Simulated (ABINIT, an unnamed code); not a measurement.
# CsI (Pm-3m): zone-centre phonons, part 3 of 3

Wanted: the vibrations of CsI (Pm-3m) at Γ, by two programs.

ABINIT 10.8.3; DFT LDA, scalar-relativistic, plane waves, PseudoDojo norm-conserving pseudopotentials.

So far, mean static dielectric tensor (ions relaxed, fixed cell): step 6 (zone-centre analysis) 6.99.

## (8) Cross-check with the unnamed code

The same cell goes through another code at the same cutoff. The files are of one family, but the unnamed code's library holds files of its own making for some heavy elements, so those for I may differ. Its k mesh is centred on Γ.

This step: DFT LDA, scalar-relativistic, plane waves, norm-conserving pseudopotentials of its library (PseudoDojo's, some remade) (unnamed code).

input.yaml

```yaml
crystal:
  lattice:
    - [4.4005882788, 0.0, 0.0]
    - [0.0, 4.4005882788, 0.0]
    - [0.0, 0.0, 4.4005882788]
  atoms:
    - { symbol: Cs, position: [0.0, 0.0, 0.0] }
    - { symbol: I, position: [0.5, 0.5, 0.5] }
kpoints:
  mp_grid: { grid: [6, 6, 6] }
hamiltonian:
  xc: lda
  pseudopotentials: { kind: nc, accuracy: standard }
scf:
  occupations: { method: fixed }
output:
  eigenvalues: true
basis:
  ecutwfc: 843.553
phonons:
  method: dfpt
  dielectric: true
  rigid_motions: translations
```

The run is started by

```sh
$ dft run input.yaml --threads 2 --pin off --max-ram 4096MiB --backend cpu --events-out ev --progress --plain --runs-dir out
```

Log:

```text
Warning: basis.ecutwfc = 843.553 eV is below the records' recommended 952.398519 eV, and the density's cutoff is lower with it unless basis.ecutrho_ratio is high enough to keep the records' density cutoff: compare with a run at a higher cutoff
Engine: dft, aarch64-unknown-linux-gnu
Pseudopotentials: kind: nc
Pseudopotential: Cs, nc, valence charge 9, recommended cutoff 653.07327 eV (normal), Cs.nc.paw (PseudoDojo's, or run here from an input of PseudoDojo's; its table is named by hamiltonian.pseudopotentials.accuracy)
Pseudopotential: I, nc, valence charge 7, recommended cutoff 952.398519 eV (normal), I.nc.paw (PseudoDojo's, or run here from an input of PseudoDojo's; its table is named by hamiltonian.pseudopotentials.accuracy)
Functional definition: SPW92
  exchange = slater_x
  correlation = pw_c
Crystal: 2 atoms, lattice volume = 85.218 Å³
Basis set: ecut = 843.553 eV, 4729 PW (Γ), exchange–correlation on 90×90×90 points (8 copies of the dense FFT grid, shifted against one another)
Bands: 12, of which v1, the nominal top of the filled ones, is band 8 counted from 1 (7 counted from 0)
Symmetry: 48 space group operations
k-points: 40 of 216 (irreducible under 8 space group operations, time reversal used)
Non-local potential: Cs, projectors of the file, l = 0: 2, l = 1: 2, l = 2: 2, l = 3: 2
Non-local potential: I, projectors of the file, l = 0: 2, l = 1: 2, l = 2: 2, l = 3: 2
Initial density: superposition of atomic densities (chi_scale 0.1, normalization cell, long waves kept (reshape's long-wave potential 0.00 eV rms))
Initial wavefunctions: pseudopotential atomic-orbital guess
Functional: x = slater, c = lda
SCF iter   1: F=—  HF=-995.495837 eV  |F-HF|=—  |Δ(HF+E_count)|=         —  Δρ=1.96e-2  dr2=8.47e-1  ethr=3.10e-3  ⟨swp⟩=6.2  Hψ=2921  notcnv=0  defer=36
preconditioner: auto → Resta (q_TF=auto, 2.065 Å⁻¹)  ε∞=3.0  [insulator: Δε(μ)=2.880 eV  Ē_g=10.732 eV  n_scr=18 (ndim 8)  ℏωp=15.1 eV  f_vac=0.000  ε∞_Penn≈3.0]
SCF iter   2: F=—  HF=-995.193864 eV  |F-HF|=—  |Δ(HF+E_count)|=   3.02e-1  Δρ=7.27e-3  dr2=1.34e-1  ethr=3.10e-3  ⟨swp⟩=3.4  Hψ=1085  notcnv=0  defer=68
SCF iter   3: F=—  HF=-995.136617 eV  |F-HF|=—  |Δ(HF+E_count)|=   5.72e-2  Δρ=1.91e-3  dr2=4.57e-3  ethr=8.39e-4  ⟨swp⟩=3.1  Hψ=916  notcnv=0  defer=76
SCF iter   4: F=—  HF=-995.136032 eV  |F-HF|=—  |Δ(HF+E_count)|=   5.85e-4  Δρ=2.50e-4  dr2=6.54e-5  ethr=2.86e-5  ⟨swp⟩=3.4  Hψ=1192  notcnv=0  defer=78
SCF iter   5: F=—  HF=-995.136039 eV  |F-HF|=—  |Δ(HF+E_count)|=   7.69e-6  Δρ=2.76e-5  dr2=6.73e-7  ethr=4.09e-7  ⟨swp⟩=2.5  Hψ=763  notcnv=0  defer=76
SCF iter   6: F=—  HF=-995.136027 eV  |F-HF|=—  |Δ(HF+E_count)|=   1.23e-5  Δρ=3.44e-6  dr2=8.52e-9  ethr=4.21e-9  ⟨swp⟩=2.8  Hψ=897  notcnv=0  defer=73
SCF iter   7: F=—  HF=-995.136027 eV  |F-HF|=—  |Δ(HF+E_count)|=   2.66e-9  Δρ=4.82e-7  dr2=1.86e-10  ethr=5.33e-11  ⟨swp⟩=2.6  Hψ=885  notcnv=0  defer=73
SCF iter   8: F=-995.136027 eV  HF=-995.136027 eV  |F-HF|=3.41e-13  |Δ(HF+E_count)|=  7.81e-11  Δρ=4.40e-8  dr2=1.44e-12  ethr=1.00e-12  ⟨swp⟩=13.8  Hψ=4607  notcnv=0
SCF 1 converged in 8 iterations: F = -995.136027 eV  dr2 = 1.44e-12
DFPT response loops at Γ: preconditioner auto → none (the input reference at scf.mixing.eps_inf says where Resta's filter doesn't serve); β = 0.50; Broyden in place of MSR1
── the response to a field inside a basis, on 6×6×6 k-points: an SCF that follows is theirs, and a resumed run solves both again ──
Bands: 9, of which v1, the nominal top of the filled ones, is band 8 counted from 1 (7 counted from 0)
k-points: 10 of 216
Initial density: handed on by an earlier stage of this run
Initial wavefunctions: pseudopotential atomic-orbital guess (no wavefunctions were taken with the density)
Eigensolver: Dense (10 Hₖ)
SCF iter   1: F=—  HF=-995.135067 eV  |F-HF|=—  |Δ(HF+E_count)|=         —  Δρ=7.97e-5  dr2=8.77e-7  ethr=1.00e-1
preconditioner: auto → Resta (q_TF=auto, 2.065 Å⁻¹)  ε∞=3.3  [insulator: Δε(μ)=4.312 eV  Ē_g=9.894 eV  n_scr=18 (ndim 8)  ℏωp=15.1 eV  f_vac=0.000  ε∞_Penn≈3.3]
SCF iter   2: F=—  HF=-995.135067 eV  |F-HF|=—  |Δ(HF+E_count)|=   4.37e-7  Δρ=4.16e-5  dr2=2.56e-7  ethr=5.48e-9
SCF iter   3: F=-995.135067 eV  HF=-995.135067 eV  |F-HF|=2.45e-10  |Δ(HF+E_count)|=   1.61e-7  Δρ=1.06e-6  dr2=7.11e-10  ethr=1.60e-9
SCF 1 converged in 3 iterations: F = -995.135067 eV  dr2 = 7.11e-10
DFPT response loops at Γ: mixed as the last ones told, above
WARN: field response: ε∞ stands inside a basis, on 6×6×6 points; the force constants stand on the 6×6×6 k-mesh, whose period is 13.84 times the interband length at k = (0.0000, 0.0000, 0.0000), direct gap 3.861 eV, under 14: take them and everything formed from them as unconverged, and compare with a denser kpoints.mp_grid
SCF converged after 8 iterations
Free energy (F): -995.136027 eV
Harris-Foulkes:  -995.136027 eV  (|F-HF|=3.41e-13)
Internal energy: -995.136027 eV  (E = F + TS)
E sigma→0 (E₀):  -995.136027 eV
Fermi energy:    3.846640 eV
--- Per-component energies (eV) ---
  E_band       = -47.805363
  E_kinetic    = 227.988617
  E_local      = -403.093144  (includes V_loc(G=0)·N_el)
  E_nonlocal   = 147.442400
  E_hartree    = 97.712692
  E_xc         = -296.393139
  E_vxc        = -215.568610  (∫ρ·V_xc dr)
  E_ewald      = -768.793453
  E_smearing   = -0.000000  (= −TS)
  E_closure    = -0.000000  (closes the sum)
  Σ components = -995.136027   (vs F -995.136027, Δ=0.00e0)
--- Band table (eV; the first three rows and the last of 40) ---
  k-point 0: bands = [... 4 lower, -3.0568, 3.7891, 3.7891, 3.7891, 7.6502, 7.6502, 7.7850, 11.8140]
  k-point 1: bands = [... 4 lower, -3.0314, 3.1842, 3.7272, 3.7272, 7.8305, 8.2451, 8.5972, 11.6894]
  k-point 2: bands = [... 4 lower, -2.9792, 2.3070, 3.5993, 3.5993, 8.3327, 9.6221, 10.0870, 11.1700]
  k-point 39: bands = [... 4 lower, -3.4124, 2.2096, 2.2096, 2.2096, 11.2176, 11.2176, 11.2176, 12.1588]
--- Phonons (Γ-DFPT): 2 representative perturbations + reference, on 40 of 216 k-points (Σ response iterations 6) ---
  k mesh reduced under 8 symmetry operations, with k and −k counted as one. Each operation leaves every solved perturbation unchanged. A smaller set is not considered because the run solves the response to a homogeneous field
  ASR residual: 1.388e-5 → 0.000e0 eV/Å²; symmetrization residual: 1.044e-6 eV/Å²
  ASR residual per site (eV/Å²): 1.13e-5 1.39e-5
  Γ frequencies (cm⁻¹): 0.00 0.00 0.00 68.30 68.30 68.30
  ε∞ (high-frequency dielectric tensor):
        3.711556     0.000000     0.000000
        0.000000     3.711556     0.000000
        0.000000     0.000000     3.711556
  ε⁰ (static dielectric tensor: ions relaxed, cell fixed):
        7.006185     0.000000    -0.000000
        0.000000     7.006185    -0.000000
       -0.000000    -0.000000     7.006185
  ε⁰ − ε∞ (ionic part):
        3.294629     0.000000    -0.000000
        0.000000     3.294629    -0.000000
       -0.000000    -0.000000     3.294629
  softest optical mode at Γ: 68.30 cm⁻¹; the repairs (sum rule, projections) moved no ω² at Γ by more than (0.21 cm⁻¹)²
  Born effective charges Z* (e; rows j = field, columns β = displacement):
    site 0:
         1.31442    0.00000    0.00000
        -0.00000    1.31442    0.00000
        -0.00000    0.00000    1.31442
    site 1:
        -1.31442   -0.00000    0.00000
         0.00000   -1.31442    0.00000
         0.00000    0.00000   -1.31442
  Z* charge neutrality: 5.057e-3 e pre-enforcement
  solved inside a basis spanned on kpoints, on 6×6×6 k-points, its susceptibility summed on 10×10×10: ε∞ is read to err by 1.1e-2, Z* by 1.3e-2 e (field_mesh: kpoints solves on kpoints); Z* is corrected for what the basis lacks
  optical modes at Γ without the LO–TO term, one row a degenerate level:
      ω (cm⁻¹)  modes    IR ((D/Å)²/amu)
         68.30      3             1.8420
  optical modes at Γ + LO–TO along q̂ = [1.0000, 0.0000, 0.0000]:
      ω (cm⁻¹)  modes    IR ((D/Å)²/amu)
         68.30      2             1.2280
         93.83      1             0.6140
  optical modes at Γ + LO–TO along q̂ = [0.0000, 1.0000, 0.0000]:
      ω (cm⁻¹)  modes    IR ((D/Å)²/amu)
         68.30      2             1.2280
         93.83      1             0.6140
  optical modes at Γ + LO–TO along q̂ = [0.0000, 0.0000, 1.0000]:
      ω (cm⁻¹)  modes    IR ((D/Å)²/amu)
         68.30      2             1.2280
         93.83      1             0.6140
```

Run time: 31 s. Hardware: 2 threads of Arm Neoverse V2, shared host; peak memory 0.84 GiB; 60 s of CPU time.

This step gave:

| Item | Value |
| --- | --- |
| sum-rule residual before enforcement | 1.39e-5 eV/Å² |
| miss of the charge sum rule | 0.005057 e |
| estimated error of the dielectric tensor | 0.01066 |
| estimated error of the Born charges | 0.01338 e |
| highest optical zone-centre mode (no LO-TO term) | 68.3 cm⁻¹ |
| lowest optical zone-centre mode | 68.3 cm⁻¹ |
| mean high-frequency dielectric constant | 3.712 |
| largest Born charge in size (third of the trace) | 1.314 e |
| mean static dielectric constant | 7.006 |
| highest mode moved by the LO-TO term | 93.83 cm⁻¹ |

Transverse modes. Infrared lines, with heights relative to the strongest:

```
position (cm⁻¹)  label  IR intensity ((D/Å)²/amu), degenerate modes summed, relative
             68    T1u                                                           100
```

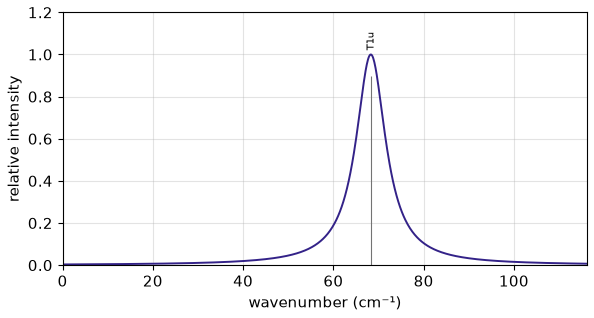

The infrared spectrum, broadened with Lorentzians of width 8 cm⁻¹; bars mark the lines.

The log warns that the force constants on this k mesh are to be taken as unconverged.

## (9) The two compared: ABINIT PseudoDojo and the unnamed code, library NC

Worked out from the results:

- root-mean-square difference: 0.13 cm⁻¹
- largest difference: 0.13 cm⁻¹

Frequencies side by side, by row:

```
q (reciprocal lattice)  mode  ABINIT PseudoDojo (cm⁻¹)  unnamed, library NC (cm⁻¹)
                 0 0 0     1                         0                          0
                 0 0 0     2                         0                          0
                 0 0 0     3                         0                          0
                 0 0 0     4                     68.43                       68.3
                 0 0 0     5                     68.43                       68.3
                 0 0 0     6                     68.43                       68.3
```

The two runs side by side. Further quantities:

```
                                                                               quantity  ABINIT PseudoDojo  unnamed, library NC
                                                                                mean ε∞              3.703               3.712
largest Born charge in size (e; the first before, the second after the charge sum rule)              1.317               1.314
                                                       summed IR intensity ((D/Å)²/amu)              1.843               1.842
```

At the zone centre the largest difference (acoustic modes at Γ apart) is 0.2 % of the highest mode.

## (10) Outcome

```
space group after relaxation                                           : Pm-3m
volume per atom                                                        : 42.6 Å³
highest optical zone-centre mode (no LO-TO term)                       : 68.4 cm⁻¹
highest mode moved by the LO-TO term                                   : 94.0 cm⁻¹
mean high-frequency dielectric constant                                : 3.70
largest Born charge in size (third of the trace)                       : 1.32 e
mean static dielectric constant                                        : 6.99
imaginary optical modes at the zone centre (no q mesh in this session) : none
largest difference from the unnamed code, library NC                             : 0.13 cm⁻¹
```

In words: At the LDA level the optical modes of CsI (Pm-3m) at the zone centre (no LO-TO term) lie at 68 cm⁻¹. Along the directions run, the highest mode that the macroscopic field moves lies at 94 cm⁻¹. Lattice motion raises the mean dielectric constant from 3.703 to 6.986. The Born charge of Cs is 1.317 e against a formal charge of +1, somewhat above it. The Lyddane-Sachs-Teller relation holds: (ωLO/ωTO)² is 1.89 and ε₀/ε∞ is 1.89. ABINIT PseudoDojo and the unnamed code, library NC agree to 0.13 cm⁻¹ (0.2 % of the highest mode compared) on all solved modes but the acoustic ones at Γ, without the LO-TO term. These are harmonic frequencies at zero temperature: anharmonic shifts and linewidths and thermal expansion are left out. Spin-orbit coupling is left out, which can matter for the heavy elements here. The unnamed code warns that the cutoff lies 11 % under the one recommended for these files; agreement at one cutoff is not convergence. The unnamed code's log warns that force constants on this k mesh are to be taken as unconverged.

[Host names and launcher messages were left out of these logs when they were recorded.]

[Logs are printed without paths, hosts, clocks, repeated set-up lines and the standing remarks that a program may print on its own settings, such as how far it seeks lower states.]

[Hosts, paths, dates, database ids (printed as entryN), source tags and the programs' standing remarks are cut or masked in the printed files.]
